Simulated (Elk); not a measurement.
```
CELL_PARAMETERS angstrom
3.45600 0.00000 0.00000
-1.72800 2.99298 0.00000
0.00000 0.00000 5.52500
ATOMIC_POSITIONS crystal
Tl 0.66667 0.33333 0.75000
Tl 0.33333 0.66667 0.25000
```

Space group P6₃/mmc.

Theory: Elk 11.2.3 (patched build), Kohn-Sham DFT of a periodic cell, PBE, APW+lo with extra local orbitals.

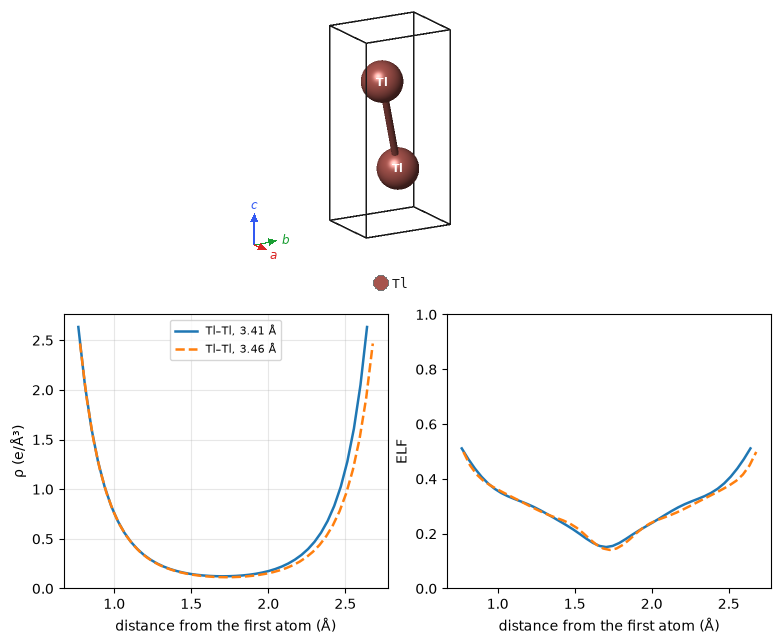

Tl. Total electron density and ELF along straight lines between neighbouring atoms. The curves leave out the atomic cores. The structure is drawn too.

What can be read from the curves?

Tl–Tl (3.41 Å): ρ at the midpoint is about 0.12 e/Å³; the ELF is about 0.15 at the midpoint; no shared electron pair shows on this line.
Tl–Tl (3.46 Å): ρ at the midpoint is about 0.11 e/Å³; the ELF is about 0.15 at the midpoint (no localised pair shows between them).

The PBE single point behind this (2 atoms in its input) took 18 s on 4 threads of Intel Xeon 6975P-C (Granite Rapids). Launch command: `OMP_NUM_THREADS=4 elk`. The host was shared with other jobs.
